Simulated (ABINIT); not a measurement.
## Positron calculation of BiTe (part 1 of 2)

- system: BiTe (Fm-3m, 2 atoms in the cell)
- method: Kohn-Sham DFT of a periodic cell, LDA, JTH PAW LDA v2.0 sp, no spin polarisation (ABINIT 10.8.3)

The structure derives from an entry of the Crystallography Open Database.

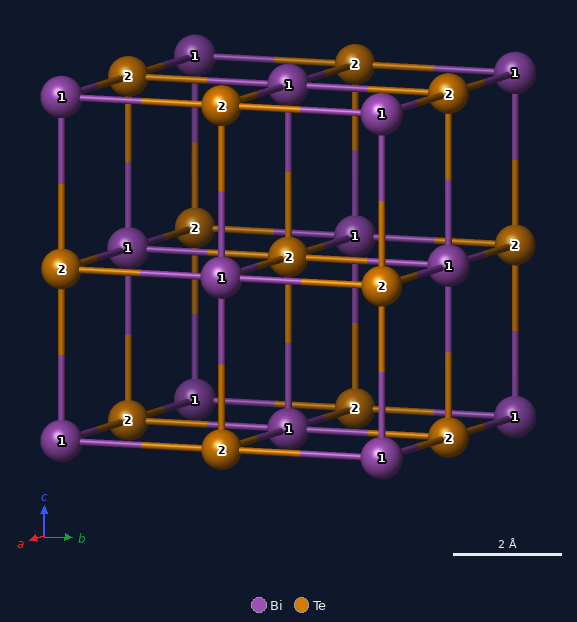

Fig. 1: The structure as given in the input (ball-and-stick view of the cell 4 times as large as that of the calculation, set on its symmetry axes, seen slightly off an axis; atoms are numbered from 1 in the order of the input). An atom can appear more than once, as a periodic image.

### Input
```
# Datasets
ndtset 2

# Pseudopotentials
pp_dirpath "./"
pseudos "Bi.LDA_PW-JTH_sp.xml, Te.LDA_PW-JTH.xml"

# Structure
acell 4.5749808743 4.5749808743 4.5749808743 Angstrom
rprim
     0.0000000000     0.7071067812     0.7071067812
     0.7071067812     0.0000000000     0.7071067812
     0.7071067812     0.7071067812     0.0000000000
ntypat 2
znucl 83 52
natom 2
typat 1 2
xred
            0.0            0.0            0.0
            1/2            1/2            1/2

# Plane-wave basis
ecut 299.325249 eV
pawecutdg 22.0

# Exchange and correlation
ixc 7

# SCF cycle
nstep 80

# Output
iomode 3
prteig 0
prtebands 0
prtwf 0

# Dataset 1: electrons
kptopt1 1
ngkpt1 5 5 5
nshiftk1 1
shiftk1 0.0 0.0 0.0
nband1 10
occopt1 3
tsmear1 0.00183747
tolvrs1 1.0e-10
prtden1 1

# Dataset 2: positron in the electrons' density
positron2 1
ixcpositron2 1
getden2 1
kptopt2 0
nkpt2 1
kpt2 0.0 0.0 0.0
nband2 1
occopt2 2
occ2 1.0
posocc2 1.0
toldfe2 1.0e-7
nline2 10
nnsclo2 2
optforces2 0
optstress2 0
prtden2 0
```

Machine: 1 thread of Arm Neoverse V1, 112 GiB of memory available, shared host.

Run as:
```bash
abinit run.abi > log 2>&1
```

### Log
```
.Version 10.8.3 of ABINIT
 DATASET    1 : space group Fm -3 m (#225); Bravais cF (face-center cubic)
================================================================================
 Values of the parameters that define the memory need for DATASET  1.
     intxc =       0    ionmov =       0      iscf =      17    lmnmax =       8
     lnmax =       4     mgfft =      27  mpssoang =       2    mqgrid =    3001
     natom =       2  nloc_mem =       2    nspden =       1   nspinor =       1
    nsppol =       1      nsym =      48    n1xccc =       1    ntypat =       2
    occopt =       3   xclevel =       1
       mpw =         801          nfft =       19683          nkpt =          10
 PAW method is used; the additional fine FFT grid is defined by:
   mgfftf=        40    nfftf =     64000
================================================================================
================================================================================

 DATASET    2 : space group Fm -3 m (#225); Bravais cF (face-center cubic)
================================================================================
 Values of the parameters that define the memory need for DATASET  2.
     intxc =       0    ionmov =       0      iscf =      17    lmnmax =       8
     lnmax =       4     mgfft =      27  mpssoang =       2    mqgrid =    3001
     natom =       2  nloc_mem =       2    nspden =       1   nspinor =       1
    nsppol =       1      nsym =      48    n1xccc =       1    ntypat =       2
    occopt =       2   xclevel =       1
       mpw =         411          nfft =       19683          nkpt =           1
 PAW method is used; the additional fine FFT grid is defined by:
   mgfftf=        40    nfftf =     64000
================================================================================
================================================================================

--------------------------------------------------------------------------------
------------- Echo of variables that govern the present computation ------------
--------------------------------------------------------------------------------
 -outvars: echo values of preprocessed input variables --------
            acell      8.6454608837E+00  8.6454608837E+00  8.6454608837E+00 Bohr
              amu      2.08980370E+02  1.27600000E+02
             ecut      1.10000000E+01 Hartree
           getden1          0
           getden2          1
              ixc           7
           jdtset        1    2
           kptopt1          1
           kptopt2          0
         kptrlatt        5    0    0      0    5    0      0    0    5
          kptrlen1     4.32273044E+01
          kptrlen2     3.00000000E+01
            natom           2
            nband1         10
            nband2          1
           ndtset           2
            ngfft          27      27      27
          ngfftdg          40      40      40
             nkpt1         10
             nkpt2          1
            nline1          4
            nline2         10
           nnsclo1          0
           nnsclo2          2
            nstep          80
             nsym          48
           ntypat           2
           occopt1          3
           occopt2          2
        optforces1          2
        optforces2          0
        optstress1          1
        optstress2          0
        pawecutdg      2.20000000E+01 Hartree
         positron1          0
         positron2          1
           prtden1          1
           prtden2          0
        prtebands           0
           prteig           0
            prtwf           0
            rprim      0.0000000000E+00  7.0710678120E-01  7.0710678120E-01
                       7.0710678120E-01  0.0000000000E+00  7.0710678120E-01
                       7.0710678120E-01  7.0710678120E-01  0.0000000000E+00
           shiftk1     0.00000000E+00  0.00000000E+00  0.00000000E+00
           shiftk2     5.00000000E-01  5.00000000E-01  5.00000000E-01
          spgroup         225
           toldfe1     0.00000000E+00 Hartree
           toldfe2     1.00000000E-07 Hartree
           tolvrs1     1.00000000E-10
           tolvrs2     0.00000000E+00
           tsmear1     1.83747000E-03 Hartree
           tsmear2     1.00000000E-02 Hartree
            typat      1  2
           useylm           1
           xangst      0.0000000000E+00  0.0000000000E+00  0.0000000000E+00
                       3.2350000001E+00  3.2350000001E+00  3.2350000001E+00
            xcart      0.0000000000E+00  0.0000000000E+00  0.0000000000E+00
                       6.1132640175E+00  6.1132640175E+00  6.1132640175E+00
             xred      0.0000000000E+00  0.0000000000E+00  0.0000000000E+00
                       5.0000000000E-01  5.0000000000E-01  5.0000000000E-01
            znucl       83.00000   52.00000

================================================================================

 chkinp: Checking input parameters for consistency, jdtset=   1.

 chkinp: Checking input parameters for consistency, jdtset=   2.

================================================================================
== DATASET  1 ==================================================================

--- !DatasetInfo
iteration_state: {dtset: 1, }
dimensions: {natom: 2, nkpt: 10, mband: 10, nsppol: 1, nspinor: 1, nspden: 1, mpw: 801, }
cutoff_energies: {ecut:  11.0, pawecutdg:  22.0, }
electrons: {nelect:   1.10000000E+01, charge:   0.00000000E+00, occopt:   3.00000000E+00, tsmear:   1.83747000E-03, }
meta: {optdriver: 0, ionmov: 0, optcell: 0, iscf: 17, paral_kgb: 0, }
...

 Exchange-correlation functional for the present dataset will be:
  LDA: Perdew-Wang 92 LSD fit to Ceperley-Alder data - ixc=7
  J.P.Perdew and Y.Wang, PRB 45, 13244 (1992)

 Real(R)+Recip(G) space primitive vectors, cartesian coordinates (Bohr,Bohr^-1):
 R(1)=  0.0000000  6.1132640  6.1132640  G(1)= -0.0817894  0.0817894  0.0817894
 R(2)=  6.1132640  0.0000000  6.1132640  G(2)=  0.0817894 -0.0817894  0.0817894
 R(3)=  6.1132640  6.1132640  0.0000000  G(3)=  0.0817894  0.0817894 -0.0817894
 Unit cell volume ucvol=  4.5692977E+02 bohr^3
 Angles (23,13,12)=  6.00000000E+01  6.00000000E+01  6.00000000E+01 degrees

 Coarse grid specifications (used for wave-functions):

 getcut: wavevector=  0.0000  0.0000  0.0000  ngfft=  27  27  27
         ecut(hartree)=     11.000   => boxcut(ratio)=   2.01728

 Fine grid specifications (used for densities):

 getcut: wavevector=  0.0000  0.0000  0.0000  ngfft=  40  40  40
         ecut(hartree)=     22.000   => boxcut(ratio)=   2.19127

--- Pseudopotential description ------------------------------------------------
- pspini: atom type   1  psp file is ./Bi.LDA_PW-JTH_sp.xml
 Pseudopotential format is: paw10
 basis_size (lnmax)=  4 (lmn_size=  8), orbitals=   0   0   1   1
 Spheres core radius: rc_sph= 2.90574018
 Shapefunction is SIN type: shapef(r)=[sin(pi*r/rshp)/(pi*r/rshp)]**2
 Radius for shape functions =  2.20555141
 Compensation charge density is not taken into account in XC energy/potential

- pspini: atom type   2  psp file is ./Te.LDA_PW-JTH.xml
 Pseudopotential format is: paw10
 basis_size (lnmax)=  4 (lmn_size=  8), orbitals=   0   0   1   1
 Spheres core radius: rc_sph= 2.31107438
 Shapefunction is SIN type: shapef(r)=[sin(pi*r/rshp)/(pi*r/rshp)]**2
 Radius for shape functions =  2.10488624
 Compensation charge density is not taken into account in XC energy/potential

   2.38210974E+03                                ecore*ucvol(ha*bohr**3)
--------------------------------------------------------------------------------

================================================================================

--- !BeginCycle
iteration_state: {dtset: 1, }
solver: {iscf: 17, nstep: 80, nline: 4, wfoptalg: 10, }
tolerances: {tolvrs: 1.00E-10, }
...

     iter   Etot(hartree)      deltaE(h)  residm     nres2
 ETOT  1  -14.163278352207    -1.416E+01 4.680E-02 2.750E-01
 ETOT  2  -14.217801619228    -5.452E-02 1.135E-03 2.777E-02
 ETOT  3  -14.217492890889     3.087E-04 1.031E-03 6.225E-03
 ETOT  4  -14.217461958762     3.093E-05 3.142E-04 5.428E-05
 ETOT  5  -14.217458712035     3.247E-06 2.431E-04 9.178E-06
 ETOT  6  -14.217458734635    -2.260E-08 9.297E-05 5.458E-07
 ETOT  7  -14.217458728521     6.115E-09 3.891E-05 1.040E-07
 ETOT  8  -14.217458728674    -1.532E-10 4.924E-05 1.778E-08
 ETOT  9  -14.217458728316     3.581E-10 1.795E-05 2.200E-09
 ETOT 10  -14.217458728265     5.063E-11 2.404E-05 5.620E-10
 ETOT 11  -14.217458728259     6.429E-12 8.513E-06 1.745E-11

 At SCF step   11       nres2   =  1.74E-11 < tolvrs=  1.00E-10 =>converged.

 Cartesian components of stress tensor (hartree/bohr^3)
  sigma(1 1)=  9.95485770E-05  sigma(3 2)=  0.00000000E+00
  sigma(2 2)=  9.95485770E-05  sigma(3 1)=  0.00000000E+00
  sigma(3 3)=  9.95485770E-05  sigma(2 1)=  0.00000000E+00

--- !ResultsGS
iteration_state: {dtset: 1, }
comment   : Summary of ground state results
lattice_vectors:
- [  0.0000000,   6.1132640,   6.1132640, ]
- [  6.1132640,   0.0000000,   6.1132640, ]
- [  6.1132640,   6.1132640,   0.0000000, ]
lattice_lengths: [   8.64546,    8.64546,    8.64546, ]
lattice_angles: [ 60.000,  60.000,  60.000, ] # degrees, (23, 13, 12)
lattice_volume:   4.5692977E+02
convergence: {deltae:  6.429E-12, res2:  1.745E-11, residm:  8.513E-06, diffor: null, }
etotal    :  -1.42174587E+01
entropy   :   0.00000000E+00
fermie    :  -2.52811344E-01
cartesian_stress_tensor: # hartree/bohr^3
- [  9.95485770E-05,   0.00000000E+00,   0.00000000E+00, ]
- [  0.00000000E+00,   9.95485770E-05,   0.00000000E+00, ]
- [  0.00000000E+00,   0.00000000E+00,   9.95485770E-05, ]
pressure_GPa:  -2.9288E+00
xred      :
- [  0.0000E+00,   0.0000E+00,   0.0000E+00, Bi]
- [  5.0000E-01,   5.0000E-01,   5.0000E-01, Te]
cartesian_forces: # hartree/bohr
- [ -0.00000000E+00,  -0.00000000E+00,  -0.00000000E+00, ]
- [ -0.00000000E+00,  -0.00000000E+00,  -0.00000000E+00, ]
force_length_stats: {min:   0.00000000E+00, max:   0.00000000E+00, mean:   0.00000000E+00, }
...

 Integrated electronic density in atomic spheres:
 ------------------------------------------------
 Atom  Sphere_radius  Integrated_density
    1        2.90574          3.40123568
    2        2.31107          3.05650803

================================================================================

 ----iterations are completed or convergence reached----

 Mean square residual over all n,k,spin=   95.636E-09; max=  85.129E-07
 reduced coordinates (array xred) for    2 atoms
       0.000000000000      0.000000000000      0.000000000000
       0.500000000000      0.500000000000      0.500000000000
 rms dE/dt=  0.0000E+00; max dE/dt=  0.0000E+00; dE/dt below (all hartree)
    1       0.000000000000      0.000000000000      0.000000000000
    2       0.000000000000      0.000000000000      0.000000000000

 cartesian coordinates (angstrom) at end:
    1      0.00000000000000     0.00000000000000     0.00000000000000
    2      3.23500000007784     3.23500000007783     3.23500000007784

 cartesian forces (hartree/bohr) at end:
    1     -0.00000000000000    -0.00000000000000    -0.00000000000000
    2     -0.00000000000000    -0.00000000000000    -0.00000000000000
 frms,max,avg= 0.0000000E+00 0.0000000E+00   0.000E+00  0.000E+00  0.000E+00 h/b
```

Cost: the ABINIT run behind this (2 atoms in its input) took 4.7 s of wall time on one thread of Arm Neoverse V1. The machine was shared with other jobs.
